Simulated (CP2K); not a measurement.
**C2H3Cl (SMILES C=CCl) at PBE0/TZV2P-MOLOPT-PBE0-GTH (core potential)**

Aim: the vertical singlet–triplet gap of C2H3Cl at PBE0/TZV2P-MOLOPT-PBE0-GTH (core potential), from 2 runs. 

Program for the calculation: CP2K 2026.2.

**What was measured.**

From NIST CCCBDB, for the gas: dipole moment 1.45 D.

How close the calculation comes is told below.

## Step 1: The molecule

C2H3Cl has 6 atoms, charge 0, and is taken as a singlet. SMILES: `C=CCl`. Geometry: relaxed at PBE0-D4/def2-TZVP.

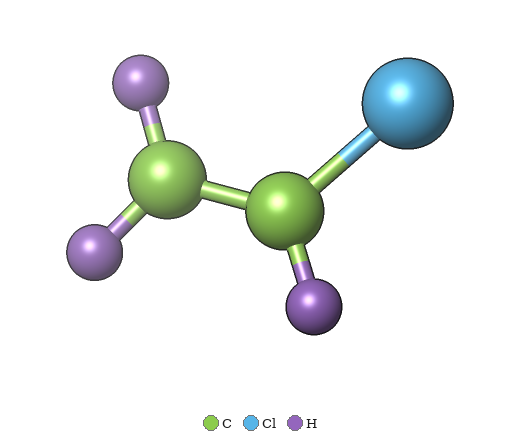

Viewed from a chosen angle; carbon green, chlorine blue, hydrogen purple.

## Step 2: A single-point energy at PBE0/TZV2P-MOLOPT-PBE0-GTH (core potential)

Input file molecule.xyz:

```xyz
6

C     -0.461860     0.202020    -0.539180
C      0.378470    -0.011560     0.455830
Cl     0.897380    -1.579540     0.939640
H     -0.883050    -0.607730    -1.121290
H     -0.744690     1.217510    -0.788270
H      0.813760     0.779300     1.053260
```

Input file gas.inp:

```
&FORCE_EVAL
  METHOD QUICKSTEP
  &DFT
    BASIS_SET_FILE_NAME BASIS_MOLOPT_UZH
    BASIS_SET_FILE_NAME BASIS_ADMM_UZH
    POTENTIAL_FILE_NAME POTENTIAL_UZH
    CHARGE 0
    MULTIPLICITY 1
    # Quickstep
    &QS
      METHOD GPW
      EPS_DEFAULT 1.0E-10
    &END
    &MGRID
      CUTOFF 400
      REL_CUTOFF 50
      NGRIDS 4
    &END
    # isolated system
    &POISSON
      PERIODIC NONE
      POISSON_SOLVER MULTIPOLE
    &END
    # SCF settings
    &SCF
      SCF_GUESS ATOMIC
      EPS_SCF 1.0E-06
      MAX_SCF 150
      ADDED_MOS 10
      &DIAGONALIZATION
        ALGORITHM STANDARD
      &END
      &MIXING
        METHOD DIRECT_P_MIXING
        ALPHA 0.4
      &END
    &END
    # exchange and correlation
    &XC
      &XC_FUNCTIONAL
        &PBE
          SCALE_X 0.75
          SCALE_C 1.0
        &END
      &END
      &HF
        FRACTION 0.25
        &SCREENING
          EPS_SCHWARZ 1.0E-09
          SCREEN_ON_INITIAL_P F
        &END
        &INTERACTION_POTENTIAL
          POTENTIAL_TYPE COULOMB
        &END
        &MEMORY
          MAX_MEMORY 1050
        &END
      &END
    &END
    &AUXILIARY_DENSITY_MATRIX_METHOD
      ADMM_TYPE ADMMS
      EXCH_CORRECTION_FUNC PBEX
    &END
    &PRINT
      &MOMENTS
        PERIODIC F
        REFERENCE COM
        MAX_MOMENT 1
      &END
      &MO ON
        ENERGIES T
        OCCUPATION_NUMBERS T
        NDIGITS 6
        &EACH
          QS_SCF 0
        &END
        ADD_LAST NUMERIC
      &END
      &HIRSHFELD OFF
      &END
    &END
  &END
  # atoms, cell and kinds
  &SUBSYS
    &CELL
      ABC [angstrom] 8.8 9.8 9.2
      PERIODIC NONE
    &END
    &TOPOLOGY
      COORD_FILE_NAME molecule.xyz
      COORD_FILE_FORMAT XYZ
      &CENTER_COORDINATES
      &END
    &END
    &KIND C
      BASIS_SET ORB TZV2P-MOLOPT-PBE0-GTH-q4
      BASIS_SET AUX_FIT admm-tzp-q4
      POTENTIAL GTH-PBE0-q4
    &END
    &KIND Cl
      BASIS_SET ORB TZV2P-MOLOPT-PBE0-GTH-q7
      BASIS_SET AUX_FIT admm-tzp-q7
      POTENTIAL GTH-PBE0-q7
    &END
    &KIND H
      BASIS_SET ORB TZV2P-MOLOPT-PBE0-GTH-q1
      BASIS_SET AUX_FIT admm-tzp-q1
      POTENTIAL GTH-PBE0-q1
    &END
  &END
&END

&GLOBAL
  PROJECT gas
  RUN_TYPE ENERGY
  PRINT_LEVEL MEDIUM
&END
```

On the command line:

```
$ OMP_NUM_THREADS=1 cp2k.psmp -i gas.inp -o gas.out
```

What it wrote, shortened:

```text
CP2K| version string:                                       CP2K version 2026.2
[...]
 GLOBAL| Method name                                                        CP2K
[...]
 GLOBAL| Run type                                                         ENERGY
[...]
 DFT| Spin restricted Kohn-Sham (RKS) calculation                            RKS
 DFT| Multiplicity                                                             1
[...]
 DFT| Charge                                                                   0
[...]
 FUNCTIONAL| PBE:
 QS| Method:                                                                 GPW
[...]
 QS| Density cutoff [a.u.]:                                                200.0
[...]
 QS| Relative density cutoff [a.u.]:                                        25.0
[...]
                             - Atoms:                                          6
[...]
                             - Spherical basis functions:                    129
[...]
 Number of electrons:                                                         18
[...]
     1 P_Mix/Diag. 0.40E+00    2.2     1.95362881       -26.0763516919 -2.61E+01
[...]
    15 DIIS/Diag.  0.87E-06    1.6     0.00000093       -28.1342971471 -8.15E-12
  *** SCF run converged in    15 steps ***
[...]
  Overlap energy of the core charge distribution:               0.00000268659546
  Self energy of the core charge distribution:                -64.22901865197296
  Core Hamiltonian energy:                                     17.44640229063980
  Hartree energy:                                              26.08077044908920
  Exchange-correlation energy:                                 -5.73061719125090
  Hartree-Fock Exchange energy:                                -1.70183673023453
  Total energy:                                               -28.13429714713393
[...]
                     Mulliken Population Analysis
 #  Atom  Element  Kind  Atomic population                           Net charge
       1     C        1          4.091668                             -0.091668
       2     C        1          3.900895                              0.099105
       3     Cl       2          7.232961                             -0.232961
       4     H        3          0.927297                              0.072703
       5     H        3          0.928510                              0.071490
       6     H        3          0.918670                              0.081330
 # Total charge                             18.000000                 -0.000000
[...]
  Dipole moment [Debye]
    X= -0.4705610E+00 Y=  0.1241432E+01 Z= -0.4542931E+00  Total=      1.4031974
 ENERGY| Total FORCE_EVAL ( QS ) energy [hartree]            -28.134297147133928
[...]
```

Wall time 26 s (1 thread of Arm Neoverse V2, shared host); peak memory 0.79 GiB.

## Step 3: The triplet

Input file gas.inp:

```
&GLOBAL
    PROJECT gas
    RUN_TYPE ENERGY
    PRINT_LEVEL MEDIUM
&END GLOBAL

&FORCE_EVAL
    METHOD QUICKSTEP
    &DFT
        BASIS_SET_FILE_NAME BASIS_MOLOPT_UZH
        BASIS_SET_FILE_NAME BASIS_ADMM_UZH
        POTENTIAL_FILE_NAME POTENTIAL_UZH
        CHARGE 0
        MULTIPLICITY 3
        UKS T
        &QS
            METHOD GPW
            EPS_DEFAULT 1.0E-10
        &END QS
        &MGRID
            CUTOFF 400
            REL_CUTOFF 50
            NGRIDS 4
        &END MGRID
        &POISSON
            PERIODIC NONE
            POISSON_SOLVER MULTIPOLE
        &END POISSON
        &SCF
            SCF_GUESS ATOMIC
            EPS_SCF 1.0E-06
            MAX_SCF 150
            ADDED_MOS 3
            &DIAGONALIZATION
                ALGORITHM STANDARD
            &END DIAGONALIZATION
            &MIXING
                METHOD DIRECT_P_MIXING
                ALPHA 0.4
            &END MIXING
        &END SCF
        &XC
            &XC_FUNCTIONAL
                &PBE
                    SCALE_X 0.75
                    SCALE_C 1.0
                &END PBE
            &END XC_FUNCTIONAL
            &HF
                FRACTION 0.25
                &SCREENING
                    EPS_SCHWARZ 1.0E-09
                    SCREEN_ON_INITIAL_P F
                &END SCREENING
                &INTERACTION_POTENTIAL
                    POTENTIAL_TYPE COULOMB
                &END INTERACTION_POTENTIAL
                &MEMORY
                    MAX_MEMORY 1050
                &END MEMORY
            &END HF
        &END XC
        &AUXILIARY_DENSITY_MATRIX_METHOD
            ADMM_TYPE ADMMS
            EXCH_CORRECTION_FUNC PBEX
        &END AUXILIARY_DENSITY_MATRIX_METHOD
        &PRINT
            &MOMENTS
                PERIODIC F
                REFERENCE COM
                MAX_MOMENT 1
            &END MOMENTS
            &MO ON
                ENERGIES T
                OCCUPATION_NUMBERS T
                NDIGITS 6
                &EACH
                    QS_SCF 0
                &END EACH
                ADD_LAST NUMERIC
            &END MO
            &HIRSHFELD OFF
            &END HIRSHFELD
        &END PRINT
    &END DFT
    &SUBSYS
        &CELL
            ABC [angstrom] 8.8 9.8 9.2
            PERIODIC NONE
        &END CELL
        &COORD
            UNIT bohr
            C     -0.8727889     0.3817625    -1.0189025
            C      0.7152046    -0.0218452     0.8613939
            Cl     1.6958024    -2.9848980     1.7756623
            H     -1.6687227    -1.1484433    -2.1189310
            H     -1.4072601     2.3007605    -1.4896144
            H      1.5377835     1.4726636     1.9903729
        &END COORD
        &TOPOLOGY
            &CENTER_COORDINATES
            &END CENTER_COORDINATES
        &END TOPOLOGY
        &KIND C
            BASIS_SET ORB TZV2P-MOLOPT-PBE0-GTH-q4
            BASIS_SET AUX_FIT admm-tzp-q4
            POTENTIAL GTH-PBE0-q4
        &END KIND
        &KIND Cl
            BASIS_SET ORB TZV2P-MOLOPT-PBE0-GTH-q7
            BASIS_SET AUX_FIT admm-tzp-q7
            POTENTIAL GTH-PBE0-q7
        &END KIND
        &KIND H
            BASIS_SET ORB TZV2P-MOLOPT-PBE0-GTH-q1
            BASIS_SET AUX_FIT admm-tzp-q1
            POTENTIAL GTH-PBE0-q1
        &END KIND
    &END SUBSYS
&END FORCE_EVAL
```

On the command line:

```
$ OMP_NUM_THREADS=1 cp2k.psmp gas.inp > gas.out
```

What it wrote, shortened:

```text
CP2K| version string:                                       CP2K version 2026.2
[...]
 GLOBAL| Method name                                                        CP2K
[...]
 GLOBAL| Run type                                                         ENERGY
[...]
 DFT| Spin unrestricted (spin-polarized) Kohn-Sham calculation               UKS
 DFT| Multiplicity                                                             3
[...]
 DFT| Charge                                                                   0
[...]
 FUNCTIONAL| PBE:
 QS| Method:                                                                 GPW
[...]
 QS| Density cutoff [a.u.]:                                                200.0
[...]
 QS| Relative density cutoff [a.u.]:                                        25.0
[...]
                             - Atoms:                                          6
[...]
                             - Spherical basis functions:                    129
[...]
 Number of electrons:                                                         10
[...]
     1 P_Mix/Diag. 0.40E+00    4.7     2.11409370       -25.7743451292 -2.58E+01
[...]
    18 DIIS/Diag.  0.21E-06    4.2     0.00000078       -27.9887131229 -5.74E-12
  *** SCF run converged in    18 steps ***
[...]
  Overlap energy of the core charge distribution:               0.00000268659591
  Self energy of the core charge distribution:                -64.22901865197296
  Core Hamiltonian energy:                                     17.74396079455273
  Hartree energy:                                              25.99075126575180
  Exchange-correlation energy:                                 -5.77174017906747
  Hartree-Fock Exchange energy:                                -1.72266903878934
  Total energy:                                               -27.98871312292934
[...]
  Ideal and single determinant S**2 :                    2.000000       2.010828
[...]
  Dipole moment [Debye]
    X= -0.2929696E+00 Y=  0.9741472E+00 Z= -0.2648019E+00  Total=      1.0511489
 ENERGY| Total FORCE_EVAL ( QS ) energy [hartree]            -27.988713122929344
[...]
```

Run time: 76 s. Hardware: 1 thread of Arm Neoverse V2, shared host; peak memory 1 GiB.

## Step 4: Results

Level: PBE0/TZV2P-MOLOPT-PBE0-GTH (core potential).

| quantity | value |
| --- | --- |
| singlet: total energy | -28.13430 Eh |
| singlet: dipole moment | 1.40 D |
| singlet: HOMO energy | -7.54 eV |
| singlet: LUMO energy | -0.22 eV |
| singlet: HOMO–LUMO gap | 7.32 eV |
| triplet: total energy | -27.98871 Eh |
| triplet: dipole moment | 1.05 D |
| triplet: HOMO energy (highest over α and β) | -3.67 eV |
| triplet: ⟨S²⟩ | 2.011 |
| vertical energy of the triplet above the singlet | 3.962 eV |

At this shape the triplet lies 3.96 eV (91 kcal/mol) above the singlet. At PBE0/TZV2P-MOLOPT-PBE0-GTH: Experiment gives 1.45 D for the dipole moment (NIST CCCBDB), so the computed value is 0.05 D (3 %) too low.
